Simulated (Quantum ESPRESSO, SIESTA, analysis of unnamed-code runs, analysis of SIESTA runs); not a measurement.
# Levels of V_Cu (site 2) in Cu2O (Pn-3m), rung by rung (SIESTA), part 3 of 3

Question: at which Fermi levels does V_Cu (site 2) in Cu2O (Pn-3m) change its charge, and how much of the answer depends on the basis and the k-points? The model is a cell of 72 host atoms with 1 Cu taken out.

SIESTA 5.4.2; SIESTA numerical-orbital DFT, PBEsol, DZP basis, PseudoDojo 0.4.1 potentials converted to PSML; charged supercells in a uniform background, point-charge correction with alignment at far sites.

So far. Step 2 (Band edges): The gap at this level is 0.46 eV. Step 3 (Relaxing each charge state): Against the host's sites the lattice moves most at charge −1 (0.30 Å); the smallest move among the states is 0.25 Å.

In doubt: a PseudoDojo file used here is known to give poor structures and forces, which bears on pressures, cells, forces and phonons.

## Step 4: Corrections and levels

A charged cell interacts with its images and the background. The point-charge term, screened by the static dielectric constant, takes that out, and the potential far from the defect is aligned with the host's. Chemical potentials: Cu (fcc) and O (O2 molecule), run alike.

By state, in eV; the first energy still holds the atoms taken out or put in:

| charge | moment (μB) | energy over the host, electrons at the valence top | point-charge term | potential shift at far sites | its spread | correction |
| --- | --- | --- | --- | --- | --- | --- |
| −1 | 0 | 5154.84 | 0.171 | 0.024 | 0.084 | 0.147 |
| 0 | 1 | 5155.03 | 0.000 | - | - | 0.000 |
| +1 | 0 | 5155.29 | 0.171 | -0.101 | 0.097 | 0.070 |
| +1 | 2 | 5155.36 | 0.171 | -0.093 | 0.097 | 0.078 |

Potentials at atomic sites for charge −1, some of the atoms; distances and the model charge refer to the site on which the defect was built:

| atom | distance from that site (Å) | potential less the host's (eV) | point-charge model (eV) |
| --- | --- | --- | --- |
| O18 | 1.542 | 2.361 | 0.439 |
| Cu56 | 2.883 | 0.193 | 0.095 |
| O50 | 3.513 | 0.063 | 0.049 |
| Cu65 | 4.238 | 0.024 | 0.048 |
| O70 | 4.544 | 0.186 | -0.013 |
| Cu21 | 5.152 | -0.086 | -0.064 |
| Cu5 | 5.188 | -0.079 | -0.072 |
| O71 | 5.513 | -0.056 | -0.073 |
| Cu63 | 5.980 | -0.092 | -0.071 |
| O13 | 6.259 | 0.018 | -0.092 |
| Cu61 | 7.934 | -0.123 | -0.097 |

Over the charge states the far sites scatter by a standard deviation of up to 0.10 eV about the model once its mean shift is taken off, which is the uncertainty of the alignment.

Limit set by the element alone; other compounds of these elements are not counted. Chemical potentials from the elements' reference states: Cu 0.00 eV, O -1.04 eV. Formation energies (Cu-rich), with the Fermi level at the valence top and at the conduction bottom (gap 0.46 eV):

| charge | at valence top (eV) | at conduction bottom (eV) | correction included (eV) |
| --- | --- | --- | --- |
| +1 | 0.63 | 1.09 | 0.07 |
| 0 | 0.29 | 0.29 | 0.00 |
| −1 | 0.25 | -0.21 | 0.15 |

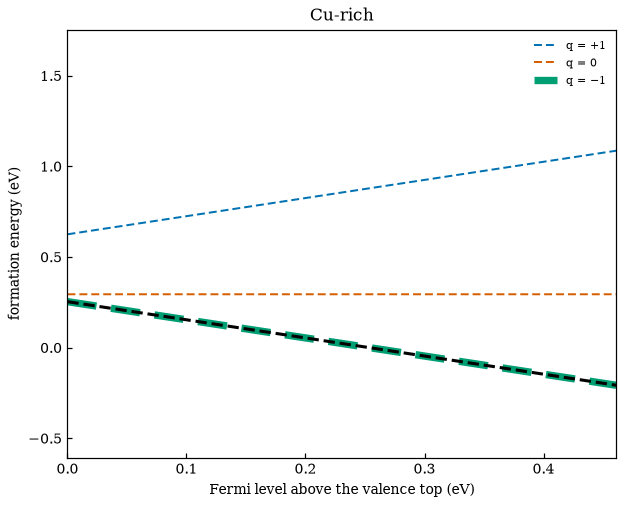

Formation energy against Fermi level; the thick line follows the lowest charge state.

Limit set by the element alone; other compounds of these elements are not counted. Chemical potentials from the elements' reference states: O 0.00 eV, Cu -0.52 eV. Formation energy by charge state (O-rich; gap 0.46 eV):

| charge | at valence top (eV) | at conduction bottom (eV) | correction included (eV) |
| --- | --- | --- | --- |
| +1 | 0.11 | 0.57 | 0.07 |
| 0 | -0.22 | -0.22 | 0.00 |
| −1 | -0.26 | -0.73 | 0.15 |

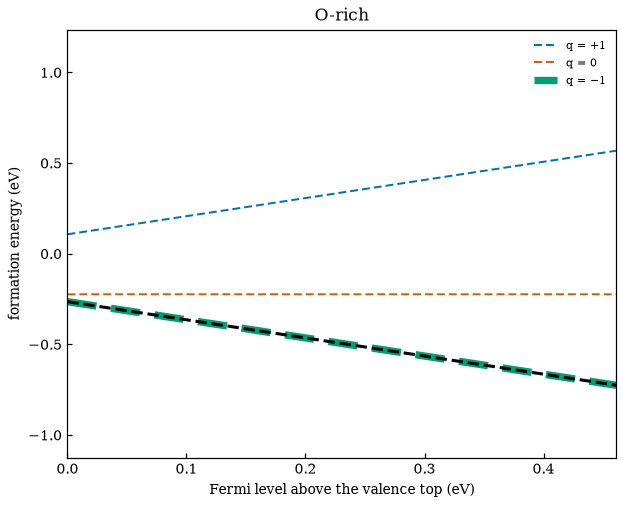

Formation energy against Fermi level; the thick line follows the lowest charge state.

So at this level: (+1/0) at -0.33 eV (-0.26 without the correction) and (0/−1) at -0.04 eV (-0.19 without the correction), in a gap of 0.46 eV. (+1/0) and (0/−1) lie outside the gap, so the charge beyond is not the lowest at any Fermi level in the gap, within the error of the correction.

## Step 5: SIESTA, PBEsol, DZP, energy shift 0.005 Ry, with orbitals at the vacancy, 2×2×2

The k-points change from one point at (¼, ¼, ¼) to 2×2×2 shifted by half a step on the same structures. A defect state disperses through its periodic images, and a carrier in a host band fills it differently at other k-points; both move the energies of the states that hold these electrons.

Input file defect.fdf:

```
SystemName                      Cu47O24
SystemLabel                     defect
NumberOfSpecies                 3
NumberOfAtoms                   72
%block ChemicalSpeciesLabel
  1   29 Cu
  2    8 O
  3  -29 Cu_ghost
%endblock ChemicalSpeciesLabel
LatticeConstant                 1.0 Ang
%block LatticeVectors
     8.487276000     4.243638000     0.000000000
    -8.487276000     8.487276000     0.000000000
     0.000000000     0.000000000     8.487276000
%endblock LatticeVectors
AtomicCoordinatesFormat         Fractional
%block AtomicCoordinatesAndAtomicSpecies
     0.164934191     0.041477265     0.124478690  1
     0.511460842     0.380268573     0.135547966  1
     0.834416916     0.208960998     0.125591297  1
[... 6 atom lines left out ...]
     0.001556840     0.376267171     0.374283575  1
[... 8 atom lines left out ...]
     0.168752613     0.042639122     0.626263951  1
[... 26 atom lines left out ...]
     0.000056948     0.874366326     0.375329729  1
[... 12 atom lines left out ...]
     0.833669444     0.958255118     0.623998560  1
[... 9 atom lines left out ...]
    -0.009629395     0.747354825     0.746264408  2
[... 2 atom lines left out ...]
     0.666666667     0.541666608     0.374999941  3
%endblock AtomicCoordinatesAndAtomicSpecies
%block kgrid.MonkhorstPack
    2   0   0  0.50
    0   2   0  0.50
    0   0   2  0.50
%endblock kgrid.MonkhorstPack
XC.Functional                   GGA
XC.Authors                      PBEsol
PAO.BasisSize                   DZP
PAO.EnergyShift                 0.005 Ry
Mesh.Cutoff                     300 Ry
NetCharge                       -1.0
OccupationFunction              FD
ElectronicTemperature           0.01 eV
MaxSCFIterations                150
SCF.MustConverge                true
SCF.Mixer.Method                Pulay
SCF.Mixer.Weight                0.2
SCF.Mixer.History               10
SCF.DM.Tolerance                1.0e-4
SCF.H.Tolerance                 1.0e-3 eV
WriteForces                     true
Charge.Mulliken                 end
SaveRho                         true
SaveElectrostaticPotential      true
Charge.Hirshfeld                end
Charge.Voronoi                  end
```

On the command line:

```sh
$ OMP_NUM_THREADS=1 siesta defect.fdf > defect.out
```

The program printed:

```text
Version         : 5.4.2

                           ***********************
                           *  WELCOME TO SIESTA  *
                           ***********************

[...]
reinit: Reading from file defect.fdf

reinit: -----------------------------------------------------------------------
reinit: System Name: Cu47O24
reinit: -----------------------------------------------------------------------
reinit: System Label: defect
reinit: -----------------------------------------------------------------------

initatom: Reading input for the pseudopotentials and atomic orbitals ----------
Species number:   1 Atomic number:   29 Label: Cu
Species number:   2 Atomic number:    8 Label: O
Species number:   3 Atomic number:  -29 Label: Cu_ghost (floating PAOs)

[... pseudopotential checks and orbital generation ...]

prinput: Basis input

PAO.BasisType split

%block ChemicalSpeciesLabel
    1   29 Cu                      # Species index, atomic number, species label
    2    8 O                       # Species index, atomic number, species label
    3  -29 Cu_ghost                # Species index, atomic number, species label
%endblock ChemicalSpeciesLabel

%block PAO.Basis                 # Define Basis set
# WARNING: This information might be incomplete!
Cu                    5                    # Species label, number of l-shells
 n=3   0   1                         # n, l, Nzeta
   2.281
   1.000
 n=4   0   2                         # n, l, Nzeta
   6.817      4.710
   1.000      1.000
 n=3   1   1                         # n, l, Nzeta
   2.547
[...]
4.548      2.614
[...]
O                     2                    # Species label, number of l-shells
[...]
2   -0.033741    0.034815    0.009674
     3    0.004175    0.002745   -0.004658
[...]
71   -0.013607   -0.000727   -0.011824
    72    0.003894    0.000585    0.003992
   Tot    0.002552   -0.007877    0.010613
   Max    0.034815
   Res    0.010417    sqrt( Sum f_i^2 / 3N )
   Max    0.034815    constrained
[...]
Stress tensor Voigt[x,y,z,yz,xz,xy] (kbar):       12.55       13.20       13.17        0.09        0.10        0.51
(Free)E + p*V (eV/cell)  -253007.9644
Target enthalpy (eV/cell)  -253000.5390
[...]
siesta: Final energy (eV):
siesta:  Band Struct. =  -35970.434053
siesta:       Kinetic =  118536.424562
siesta:       Hartree =   89963.768853
siesta:         Exch. =  -30408.332006
siesta:         Corr. =   -1810.861690
siesta:   Exch.-corr. =  -32219.193696
siesta:  Ion-electron = -300754.122002
siesta:       Ion-ion = -128527.416676
siesta:         Total = -253000.538960
siesta:         Fermi =      -2.396173
[...]
siesta: Stress tensor (static) (eV/Ang**3):
siesta:     0.007833    0.000320    0.000065
siesta:     0.000320    0.008239    0.000054
siesta:     0.000065    0.000054    0.008219
[...]
siesta: Cell volume =        917.056799 Ang**3
[...]
siesta: Pressure (static):
siesta:                Solid            Molecule  Units
siesta:          -0.00008819         -0.00008522  Ry/Bohr**3
siesta:          -0.00809700         -0.00782431  eV/Ang**3
siesta:         -12.97282366        -12.53591974  kBar
[...]
mulliken: Qtot =     1038.000

Mulliken Atomic Populations:
Atom #   charge [q] valence [e]  Species
     1     0.423935   18.576065  Cu
     2     0.348355   18.651645  Cu
     3     0.440192   18.559808  Cu
[...]
13    -0.870348    6.870348  O
    14    -0.858151    6.858151  O
    15    -0.884107    6.884107  O
[...]
64     0.417717   18.582283  Cu
    65     0.426745   18.573255  Cu
[...]
70    -0.860310    6.860310  O
    71    -0.884372    6.884372  O
    72    19.415345   -0.415345  Cu_ghost
 Total    18.000000

[...]
Job completed
```

On the kept structures the largest force at this level is 0.06 eV/Å, so they are close to rest here too.

At charge 0 and +1 (moment 2 μB) filled and empty levels, counted over both spins and all k-points, touch or overlap: the last carrier shares a level or a band, or the held moment keeps an electron of one spin above an empty level of the other.

By state, in eV; the first energy still holds the atoms taken out or put in:

| charge | moment (μB) | energy over the host, electrons at the valence top | point-charge term | potential shift at far sites | its spread | correction |
| --- | --- | --- | --- | --- | --- | --- |
| −1 | 0 | 5154.82 | 0.171 | 0.024 | 0.084 | 0.147 |
| 0 | 1 | 5155.01 | 0.000 | - | - | 0.000 |
| +1 | 0 | 5155.24 | 0.171 | -0.106 | 0.100 | 0.065 |
| +1 | 2 | 5155.37 | 0.171 | -0.093 | 0.096 | 0.078 |

Against the first level the gap goes from 0.46 to 0.46 eV, and the level that moves most, (+1/0), from -0.33 to -0.30 eV. Both gaps come from the dense mesh of the unit cell, so this step does not test the gap. At charge 0, 37 % of the majority spin lies within 4 Å of the centre, against 26 % for an even spread, which points to a carrier spread as in a band; the levels next to it are then no levels of a bound state.

## Step 6: SIESTA, PBEsol, DZP, energy shift 0.02 Ry, with orbitals at the vacancy, k = ¼

The orbitals' energy shift goes from 0.005 to 0.02 Ry on the same structures. A larger shift confines the orbitals more: the run is cheaper, and the tails that carry anions and vacancy electrons are cut.

Changes to defect.fdf since step 5:

```diff
@@ -34,5 +34,5 @@
 %block kgrid.MonkhorstPack
-    2   0   0  0.50
-    0   2   0  0.50
-    0   0   2  0.50
+    1   0   0  0.25
+    0   1   0  0.25
+    0   0   1  0.25
 %endblock kgrid.MonkhorstPack
@@ -41,3 +41,3 @@
 PAO.BasisSize                   DZP
-PAO.EnergyShift                 0.005 Ry
+PAO.EnergyShift                 0.02 Ry
 Mesh.Cutoff                     300 Ry
```

The program printed:

```text
Version         : 5.4.2

                           ***********************
                           *  WELCOME TO SIESTA  *
                           ***********************

[...]
reinit: Reading from file defect.fdf

reinit: -----------------------------------------------------------------------
reinit: System Name: Cu47O24
reinit: -----------------------------------------------------------------------
reinit: System Label: defect
reinit: -----------------------------------------------------------------------

initatom: Reading input for the pseudopotentials and atomic orbitals ----------
Species number:   1 Atomic number:   29 Label: Cu
Species number:   2 Atomic number:    8 Label: O
Species number:   3 Atomic number:  -29 Label: Cu_ghost (floating PAOs)

[... pseudopotential checks and orbital generation ...]

prinput: Basis input

PAO.BasisType split

%block ChemicalSpeciesLabel
    1   29 Cu                      # Species index, atomic number, species label
    2    8 O                       # Species index, atomic number, species label
    3  -29 Cu_ghost                # Species index, atomic number, species label
%endblock ChemicalSpeciesLabel

%block PAO.Basis                 # Define Basis set
# WARNING: This information might be incomplete!
Cu                    5                    # Species label, number of l-shells
 n=3   0   1                         # n, l, Nzeta
   2.026
   1.000
 n=4   0   2                         # n, l, Nzeta
   5.692      4.240
   1.000      1.000
 n=3   1   1                         # n, l, Nzeta
   2.231
[...]
3.582      2.308
[...]
O                     2                    # Species label, number of l-shells
[...]
(Free)E + p*V (eV/cell)  -253015.4554
Target enthalpy (eV/cell)  -252910.6699
[...]
siesta: Final energy (eV):
siesta:  Band Struct. =  -34104.144507
siesta:       Kinetic =  118870.307153
siesta:       Hartree =   90370.465224
siesta:         Exch. =  -30451.101716
siesta:         Corr. =   -1811.021150
siesta:   Exch.-corr. =  -32262.122867
siesta:  Ion-electron = -299975.709919
siesta:       Ion-ion = -129913.609499
siesta:         Total = -252910.669907
siesta:         Fermi =      -0.839374
[...]
siesta: Atomic forces (eV/Ang):
siesta:      1    0.022980    0.007434   -0.026771
siesta:      2    0.100596   -0.005984   -0.011024
siesta:      3   -0.028587   -0.017417   -0.013827
[...]
siesta:     71   -0.011054    0.004437   -0.002776
siesta:     72   -0.001706   -0.002580    0.002761
siesta: ----------------------------------------
siesta:    Tot    0.052274   -0.094809    0.141321
[...]
siesta: Stress tensor (static) (eV/Ang**3):
siesta:     0.114300    0.001515    0.000879
siesta:     0.001515    0.114866    0.000511
siesta:     0.000879    0.000511    0.113622
[...]
siesta: Cell volume =        917.056799 Ang**3
[...]
siesta: Pressure (static):
siesta:                Solid            Molecule  Units
siesta:          -0.00124448         -0.00125689  Ry/Bohr**3
siesta:          -0.11426286         -0.11540190  eV/Ang**3
siesta:        -183.06927963       -184.89422360  kBar
[...]
mulliken: Qtot =     1038.000

Mulliken Atomic Populations:
Atom #   charge [q] valence [e]  Species
     1     0.128020   18.871980  Cu
     2     0.113566   18.886434  Cu
     3     0.142416   18.857584  Cu
[...]
13    -0.285771    6.285771  O
    14    -0.275308    6.275308  O
    15    -0.298560    6.298560  O
[...]
64     0.125127   18.874873  Cu
    65     0.134614   18.865386  Cu
[...]
70    -0.277841    6.277841  O
    71    -0.298627    6.298627  O
    72    18.500583    0.499417  Cu_ghost
 Total    18.000000

[...]
Job completed
```

On the kept structures the largest force at this level is 0.31 eV/Å, so they are not at rest here, and a relaxation would lower the states by unlike amounts.

At charge +1 (moment 2 μB) filled and empty levels, counted over both spins and all k-points, touch or overlap: the last carrier shares a level or a band, or the held moment keeps an electron of one spin above an empty level of the other.

The kept cell is not at rest at this level: the host stands at -18 GPa, against -0.2 GPa at the first level, which bears on gap and formation energies.

By state, in eV; the first energy still holds the atoms taken out or put in:

| charge | moment (μB) | energy over the host, electrons at the valence top | point-charge term | potential shift at far sites | its spread | correction |
| --- | --- | --- | --- | --- | --- | --- |
| −1 | 0 | 5153.00 | 0.171 | 0.002 | 0.082 | 0.169 |
| 0 | 1 | 5153.22 | 0.000 | - | - | 0.000 |
| +1 | 0 | 5153.50 | 0.171 | -0.126 | 0.097 | 0.045 |
| +1 | 2 | 5153.57 | 0.171 | -0.118 | 0.097 | 0.052 |

Against the first level the gap goes from 0.46 to 0.44 eV, and the level that moves most, (0/−1), from -0.04 to -0.06 eV.

## Step 7: Side by side

Gap and levels in eV, each above its own valence top:

| level of method | gap | (+1/0) | (0/−1) | runs |
| --- | --- | --- | --- | --- |
| SIESTA, PBEsol, DZP, energy shift 0.005 Ry, with orbitals at the vacancy, k = ¼ | 0.46 | -0.33 | -0.04 | relaxations |
| SIESTA, PBEsol, DZP, energy shift 0.005 Ry, with orbitals at the vacancy, 2×2×2 | 0.46 | -0.30 | -0.04 | single points |
| SIESTA, PBEsol, DZP, energy shift 0.02 Ry, with orbitals at the vacancy, k = ¼ | 0.44 | -0.32 | -0.06 | single points |

Values below zero or above the gap of their row lie outside the gap.

Formation energies in eV with the Fermi level at the valence top and the elements as references, each run at its own level:

| level of method | +1 | 0 | −1 |
| --- | --- | --- | --- |
| SIESTA, PBEsol, DZP, energy shift 0.005 Ry, with orbitals at the vacancy, k = ¼ | 0.63 | 0.29 | 0.25 |
| SIESTA, PBEsol, DZP, energy shift 0.005 Ry, with orbitals at the vacancy, 2×2×2 | 0.57 | 0.27 | 0.23 |
| SIESTA, PBEsol, DZP, energy shift 0.02 Ry, with orbitals at the vacancy, k = ¼ | 0.26 | -0.06 | -0.12 |

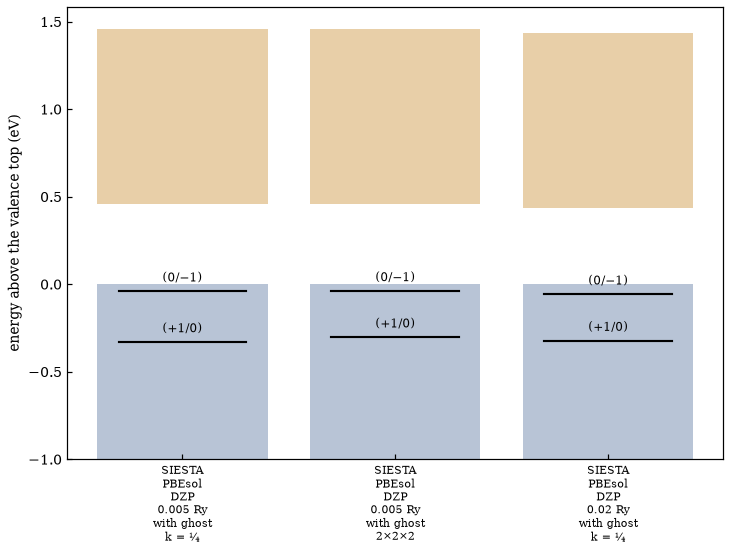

Transition levels between the valence band (below) and the conduction band (above), by level of method.

## Step 8: Outcome

```json
{"gap of the host (SIESTA, PBEsol)": "0.46 eV", "level (0/minus 1), SIESTA, PBEsol, DZP, energy shift 0.005 Ry, with orbitals at the vacancy, k = ¼": "-0.04 eV above the valence top, near a band edge before or after the correction", "level (0/minus 1), SIESTA, PBEsol, DZP, energy shift 0.005 Ry, with orbitals at the vacancy, 2×2×2": "-0.04 eV above the valence top, near a band edge before or after the correction"}
```

In words: At the level trusted most (SIESTA, PBEsol, DZP, energy shift 0.005 Ry, with orbitals at the vacancy, 2×2×2) no transition falls inside the gap of 0.46 eV: charge −1 is lowest across it. (+1/0) and (0/−1) reach a band edge before or after the correction; the carrier may then sit in a band, where the point-charge correction doesn't apply and the value depends on how these k-points fill the band, which is not corrected here. Only the charges −1, 0 and +1 were placed; others may be stable too. Keep in mind: the images are only 8.5 Å apart; PBEsol makes the gap too small and tends to spread out bound carriers; where a gas molecule sets a chemical potential or the host's formation energy, its binding is uncorrected.

[Logs are printed without paths, hosts, clocks, repeated set-up lines and the standing remarks that a program may print on its own settings, such as how far it seeks lower states.]

[Hosts, paths, dates, database ids (printed as entryN), source tags and the programs' standing remarks are cut or masked in the printed files.]

[For some hosts the program warned that the k-mesh of the response run may be too coarse for force constants and the static dielectric constant; such warnings are not shown here.]

[Charge tables in the logs are Mulliken or Hirshfeld populations, whose sizes and signs can differ; where basis functions stand at a vacancy, SIESTA counts their charge against the missing atom's valence.]

[In relaxation paths of CP2K, step 0 can be the structure after the first move, since the trajectory file begins there, and the last row can be the final structure solved once more.]

[This study's Quantum ESPRESSO runs used version 7.5.]
